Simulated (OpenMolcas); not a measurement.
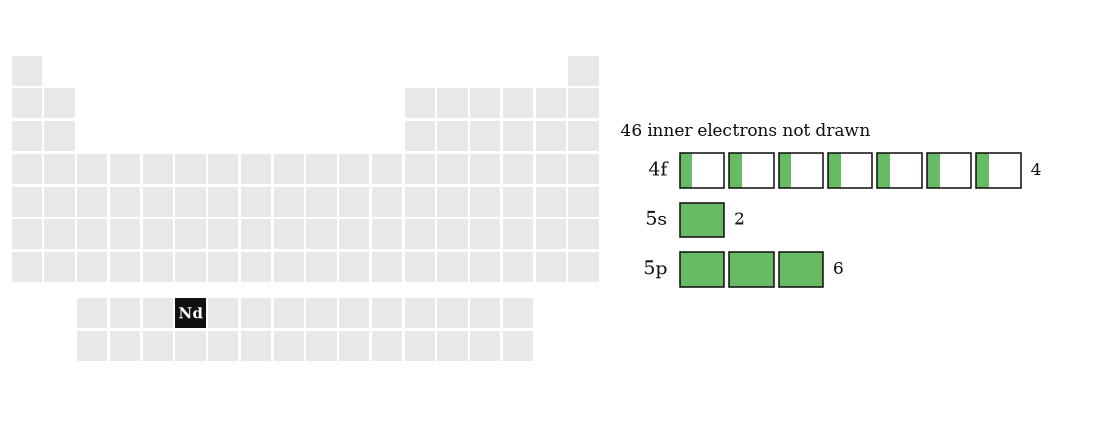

Left, the place of neodymium in the periodic table; right, the outer shells of the leading configuration of the lowest level: a box for each of the 2l + 1 orbitals, shaded by the share of the shell that is filled, with the electron count at the right.

## Multiconfigurational calculation for Nd²⁺ (part 1 of 2)

- system: Nd²⁺, among 8 point charges of −0.5 e at 2.71 Å, cube (Oh), whose field is part of the energies.
- method: state-averaged CASSCF, active space 4 electrons in the shell 4f, basis ANO-RCC-VTZP, DKH2 scalar Hamiltonian, spin-orbit coupling by RASSI with atomic mean-field integrals (OpenMolcas)

Input file:
```
&GATEWAY
Coord
1

Nd 0.0 0.0 0.0
Basis=ANO-RCC-VTZP
Group=XYZ
NoMove
AngMom=0.0 0.0 0.0
AMFI
XField
4 Angstrom 0
1.564619 1.564619 1.564619 -0.500000
1.564619 1.564619 -1.564619 -0.500000
1.564619 -1.564619 1.564619 -0.500000
1.564619 -1.564619 -1.564619 -0.500000
&SEWARD
&RASSCF
FileOrb=start.orb
Symmetry=1
Spin=5
nActEl=4 0 0
Inactive=15 12
Ras2=0 7
CIRoot=35 35 1
SDav=35
CIMx=300
Iter=120 100
PrWF=0.3
OrbListing=Nothing
MaxOrb=0
>>> COPY $Project.JobIph JOB001
&RASSCF
FileOrb=start.orb
Symmetry=1
Spin=3
nActEl=4 0 0
Inactive=15 12
Ras2=0 7
CIRoot=162 162 1
SDav=210
CIMx=300
Iter=120 100
PrWF=0.3
OrbListing=Nothing
MaxOrb=0
CIOnly
>>> COPY $Project.JobIph JOB002
&RASSCF
FileOrb=start.orb
Symmetry=1
Spin=1
nActEl=4 0 0
Inactive=15 12
Ras2=0 7
CIRoot=162 162 1
SDav=196
CIMx=300
Iter=120 100
PrWF=0.3
OrbListing=Nothing
MaxOrb=0
CIOnly
>>> COPY $Project.JobIph JOB003
&RASSI
NrOfJobIphs=3 33 106 31
1 2 3 4 5 6 7 8 9 10 11 12 13 14 15 16 17 18 19 20 21 22 23 24 25 26 27
28 29 30 31 32 33
1 2 3 4 5 6 7 8 9 10 11 12 13 14 15 16 17 18 19 20 21 22 23 24 25 26 27
28 29 30 31 32 33 34 35 36 37 38 39 40 41 42 43 44 45 46 47 48 49 50 51
52 53 54 55 56 57 58 59 60 61 62 63 64 65 66 67 68 69 70 71 72 73 74 75
76 77 78 79 80 81 82 83 84 85 86 87 88 89 90 91 92 93 94 95 96 97 98 99
100 101 102 103 104 105 106
1 2 3 4 5 6 7 8 9 10 11 12 13 14 15 16 17 18 19 20 21 22 23 24 25 26 27
28 29 30 31
IphNames
JOB001
JOB002
JOB003
EJob
SpinOrbit
DIPRint=1.0
SOCoupling=1000.0
Subsets=2
Property=9
'ANGMOM' 1 'ANGMOM' 2 'ANGMOM' 3 'MLTPL  1' 1 'MLTPL  1' 2 'MLTPL  1' 3
'AMFI' 1 'AMFI' 2 'AMFI' 3
SOProperty=3
'ANGMOM' 1 'ANGMOM' 2 'ANGMOM' 3
```

The file start.orb holds starting orbitals from an earlier step. A driver script formed the levels outside the program, from RASSI's spin-orbit matrix and the active-space energies, averaged over the components of each term or state.

Hardware: 1 CPU thread, shared host.

The program's output (extracts):
```
--- SEWARD ---
Basis set label: ND.ANO-RCC...8S7P5D3F2G1H.

      Electronic valence basis set:
      ------------------
      Associated Effective Charge  60.000000 au
      Associated Actual Charge     60.000000 au
      Nuclear Model: Point charge

      Shell  nPrim  nBasis  Cartesian Spherical Contaminant
         s      25       8        X
         p      22       7        X
         d      15       5                 X
         f      11       3                 X
         g       4       2                 X
         h       2       1                 X
                  Relativistic Douglas-Kroll-Hess integrals:
                    - DKH order of Hamiltonian: 2
                    - DKH order of Properties : 0
                  Atomic mean-field integrals
--- RASSCF ---
Wave function specifications:
      -----------------------------

      Number of closed shell electrons          54
      Number of electrons in active shells       4
      Max number of holes in RAS1 space          0
      Max nr of electrons in RAS3 space          0
      Number of inactive orbitals               27
      Number of active orbitals                  7
      Number of secondary orbitals              70
      Spin quantum number                      2.0
      State symmetry                             1
Orbital specifications:
      -----------------------

      Symmetry species                           1   2
                                                ag  au
      Frozen orbitals                            0   0
      Inactive orbitals                         15  12
      Active orbitals                            0   7
      RAS1 orbitals                              0   0
      RAS2 orbitals                              0   7
      RAS3 orbitals                              0   0
      Secondary orbitals                        36  34
      Deleted orbitals                           0   0
      Number of basis functions                 51  53
      Number of CSFs                            35
      Number of root(s) required                35
      Iter CI   SX   CI       RASSCF       Energy    max ROT     max BLB   max BLB  Level Ln srch  Step   QN
          iter iter root      energy       change     param      element    value   shift minimum  type update
 Nr of preliminary CI iterations:   1
      Total energies have been shifted. Add                -9000.00 au
        1   1   13    0  -616.95988349    0.00E+00  -4.00E-02   15  18 1 -6.93E-02*  0.72   0.00    SX    NO
        2   1   12    0  -616.96912108   -9.24E-03*  9.24E-03   12  26 1 -3.22E-02*  0.61   0.00    SX    NO
        3   1   11    0  -616.97064733   -1.53E-03* -7.85E-03   15  18 1 -1.25E-02*  0.66   0.00    SX    NO
        4   1   11    0  -616.97101805   -3.71E-04*  2.75E-03   12  26 1 -7.26E-03*  0.63   0.00    SX    NO
        5   1    9    0  -616.97110621   -8.82E-05* -1.22E-03   13  27 1  3.33E-03*  0.64   0.68    QN   YES
        6   1    9    0  -616.97113489   -2.87E-05* -2.09E-04   10  20 2  5.56E-04*  0.64   1.06    QN   YES
        7   1    8    0  -616.97113574   -8.47E-07* -1.19E-04   10  20 2  2.63E-04*  0.64   1.57    LS   YES
        8   1    7    0  -616.97113586   -1.28E-07*  2.92E-05    9  18 1 -1.13E-04*  0.64   1.00    QN   YES
        9   1    6    0  -616.97113590   -3.72E-08*  5.62E-06   15  16 1 -1.69E-05   0.64   1.13    QN   YES
       10   1    5    0  -616.97113590   -9.24E-10   2.34E-06   15  16 1 -7.61E-06   0.64   1.23    QN   YES
      Convergence after 10 iterations
       11   1    5    0  -616.97113590   -1.09E-10   2.34E-06   12  25 2  1.68E-06   0.64   1.23    QN   YES
      Natural orbitals and occupation numbers for root  1
      sym 2:   0.659527   0.269190   0.499638   0.909588   0.327472   0.791783   0.542802
      Natural orbitals and occupation numbers for root  2
      sym 2:   0.596759   0.269190   0.731283   0.276340   0.866240   0.509495   0.750692
      Natural orbitals and occupation numbers for root  3
      sym 2:   0.641454   0.109614   0.306213   0.907103   0.363031   0.959608   0.712977
::    RASSCF root number  1 Total energy:  -9617.03191123
::    RASSCF root number  2 Total energy:  -9617.03191123
::    RASSCF root number  3 Total energy:  -9617.03190099
::    RASSCF root number  4 Total energy:  -9617.03190099
::    RASSCF root number  5 Total energy:  -9617.03190099
::    RASSCF root number  6 Total energy:  -9617.03144836
::    RASSCF root number  7 Total energy:  -9617.03142720
::    RASSCF root number  8 Total energy:  -9617.03142720
::    RASSCF root number  9 Total energy:  -9617.03142720
::    RASSCF root number 10 Total energy:  -9617.03137055
::    RASSCF root number 11 Total energy:  -9617.03137055
::    RASSCF root number 12 Total energy:  -9617.03137055
::    RASSCF root number 13 Total energy:  -9617.03129255
::    RASSCF root number 14 Total energy:  -9616.97133507
::    RASSCF root number 15 Total energy:  -9616.97133507
::    RASSCF root number 16 Total energy:  -9616.97133507
::    RASSCF root number 17 Total energy:  -9616.97114859
::    RASSCF root number 18 Total energy:  -9616.97111909
::    RASSCF root number 19 Total energy:  -9616.97111909
::    RASSCF root number 20 Total energy:  -9616.97111909
::    RASSCF root number 21 Total energy:  -9616.97058460
::    RASSCF root number 22 Total energy:  -9616.93708435
::    RASSCF root number 23 Total energy:  -9616.93708435
::    RASSCF root number 24 Total energy:  -9616.93708435
::    RASSCF root number 25 Total energy:  -9616.93640897
::    RASSCF root number 26 Total energy:  -9616.93640897
::    RASSCF root number 27 Total energy:  -9616.93633598
::    RASSCF root number 28 Total energy:  -9616.93633598
::    RASSCF root number 29 Total energy:  -9616.93633598
::    RASSCF root number 30 Total energy:  -9616.93622466
--- RASSCF ---
Wave function specifications:
      -----------------------------

      Number of closed shell electrons          54
      Number of electrons in active shells       4
      Max number of holes in RAS1 space          0
      Max nr of electrons in RAS3 space          0
      Number of inactive orbitals               27
      Number of active orbitals                  7
      Number of secondary orbitals              70
      Spin quantum number                      1.0
      State symmetry                             1
Orbital specifications:
      -----------------------

      Symmetry species                           1   2
                                                ag  au
      Frozen orbitals                            0   0
      Inactive orbitals                         15  12
      Active orbitals                            0   7
      RAS1 orbitals                              0   0
      RAS2 orbitals                              0   7
      RAS3 orbitals                              0   0
      Secondary orbitals                        36  34
      Deleted orbitals                           0   0
      Number of basis functions                 51  53
      Number of CSFs                           210
      Number of root(s) required               162
      Iter CI   SX   CI       RASSCF       Energy    max ROT     max BLB   max BLB  Level Ln srch  Step   QN
          iter iter root      energy       change     param      element    value   shift minimum  type update
 Nr of preliminary CI iterations:   1
        1   1    0    0 -9616.88948044    0.00E+00   0.00E+00   16  32 2 -7.84E-03*  0.00   0.00    SX    NO
      Natural orbitals and occupation numbers for root  1
      sym 2:   0.586996   0.557529   0.559461   0.598046   0.571538   0.562929   0.563502
      Natural orbitals and occupation numbers for root  2
      sym 2:   0.563383   0.556131   0.560839   0.597688   0.588283   0.562795   0.570881
      Natural orbitals and occupation numbers for root  3
      sym 2:   0.560201   0.563389   0.568622   0.565735   0.597156   0.562276   0.582621
::    RASSCF root number  1 Total energy:  -9616.96014525
::    RASSCF root number  2 Total energy:  -9616.96014525
::    RASSCF root number  3 Total energy:  -9616.96014525
::    RASSCF root number  4 Total energy:  -9616.96012239
::    RASSCF root number  5 Total energy:  -9616.96012239
::    RASSCF root number  6 Total energy:  -9616.96010017
::    RASSCF root number  7 Total energy:  -9616.96010017
::    RASSCF root number  8 Total energy:  -9616.96010017
::    RASSCF root number  9 Total energy:  -9616.96004265
::    RASSCF root number 10 Total energy:  -9616.95997742
::    RASSCF root number 11 Total energy:  -9616.95997742
::    RASSCF root number 12 Total energy:  -9616.95997742
::    RASSCF root number 13 Total energy:  -9616.95996289
::    RASSCF root number 14 Total energy:  -9616.95996289
::    RASSCF root number 15 Total energy:  -9616.95996289
::    RASSCF root number 16 Total energy:  -9616.94048277
::    RASSCF root number 17 Total energy:  -9616.94048277
::    RASSCF root number 18 Total energy:  -9616.94048277
::    RASSCF root number 19 Total energy:  -9616.94021458
::    RASSCF root number 20 Total energy:  -9616.94021458
::    RASSCF root number 21 Total energy:  -9616.94021458
::    RASSCF root number 22 Total energy:  -9616.93979738
::    RASSCF root number 23 Total energy:  -9616.93979738
::    RASSCF root number 24 Total energy:  -9616.93967694
::    RASSCF root number 25 Total energy:  -9616.93967694
::    RASSCF root number 26 Total energy:  -9616.93967694
::    RASSCF root number 27 Total energy:  -9616.93279132
::    RASSCF root number 28 Total energy:  -9616.93254787
::    RASSCF root number 29 Total energy:  -9616.93254787
::    RASSCF root number 30 Total energy:  -9616.93254787
--- RASSCF ---
Wave function specifications:
      -----------------------------

      Number of closed shell electrons          54
      Number of electrons in active shells       4
      Max number of holes in RAS1 space          0
      Max nr of electrons in RAS3 space          0
      Number of inactive orbitals               27
      Number of active orbitals                  7
      Number of secondary orbitals              70
      Spin quantum number                      0.0
      State symmetry                             1
Orbital specifications:
      -----------------------

      Symmetry species                           1   2
                                                ag  au
      Frozen orbitals                            0   0
      Inactive orbitals                         15  12
      Active orbitals                            0   7
      RAS1 orbitals                              0   0
      RAS2 orbitals                              0   7
      RAS3 orbitals                              0   0
      Secondary orbitals                        36  34
      Deleted orbitals                           0   0
      Number of basis functions                 51  53
      Number of CSFs                           196
      Number of root(s) required               162
      Iter CI   SX   CI       RASSCF       Energy    max ROT     max BLB   max BLB  Level Ln srch  Step   QN
          iter iter root      energy       change     param      element    value   shift minimum  type update
 Nr of preliminary CI iterations:   1
        1   1    0    0 -9616.82879920    0.00E+00   0.00E+00   16  32 2 -1.34E-02*  0.00   0.00    SX    NO
      Natural orbitals and occupation numbers for root  1
      sym 2:   0.793839   0.293001   0.475153   0.613915   0.265316   0.848883   0.709894
      Natural orbitals and occupation numbers for root  2
      sym 2:   0.774830   0.293001   0.427511   0.289102   0.637829   0.719433   0.858294
      Natural orbitals and occupation numbers for root  3
      sym 2:   0.823741   0.293729   0.571883   0.588679   0.201593   0.827227   0.693148
::    RASSCF root number  1 Total energy:  -9616.91648037
::    RASSCF root number  2 Total energy:  -9616.91648037
::    RASSCF root number  3 Total energy:  -9616.91646776
::    RASSCF root number  4 Total energy:  -9616.91646776
::    RASSCF root number  5 Total energy:  -9616.91646776
::    RASSCF root number  6 Total energy:  -9616.91629064
::    RASSCF root number  7 Total energy:  -9616.91627691
::    RASSCF root number  8 Total energy:  -9616.91627691
::    RASSCF root number  9 Total energy:  -9616.91627691
::    RASSCF root number 10 Total energy:  -9616.91621749
::    RASSCF root number 11 Total energy:  -9616.91621749
::    RASSCF root number 12 Total energy:  -9616.91621749
::    RASSCF root number 13 Total energy:  -9616.91615737
::    RASSCF root number 14 Total energy:  -9616.91615737
::    RASSCF root number 15 Total energy:  -9616.91605809
::    RASSCF root number 16 Total energy:  -9616.91605809
::    RASSCF root number 17 Total energy:  -9616.91605809
::    RASSCF root number 18 Total energy:  -9616.90319146
::    RASSCF root number 19 Total energy:  -9616.90319146
::    RASSCF root number 20 Total energy:  -9616.90319146
::    RASSCF root number 21 Total energy:  -9616.90314353
::    RASSCF root number 22 Total energy:  -9616.90314353
::    RASSCF root number 23 Total energy:  -9616.89375424
::    RASSCF root number 24 Total energy:  -9616.89348983
::    RASSCF root number 25 Total energy:  -9616.89348983
::    RASSCF root number 26 Total energy:  -9616.89348983
::    RASSCF root number 27 Total energy:  -9616.89330239
::    RASSCF root number 28 Total energy:  -9616.89330239
::    RASSCF root number 29 Total energy:  -9616.89239678
::    RASSCF root number 30 Total energy:  -9616.89239678
```

(Continued in part 2.) Outcome of the run: converged.

The OpenMolcas run behind this took 75 s on one thread (processor not recorded).
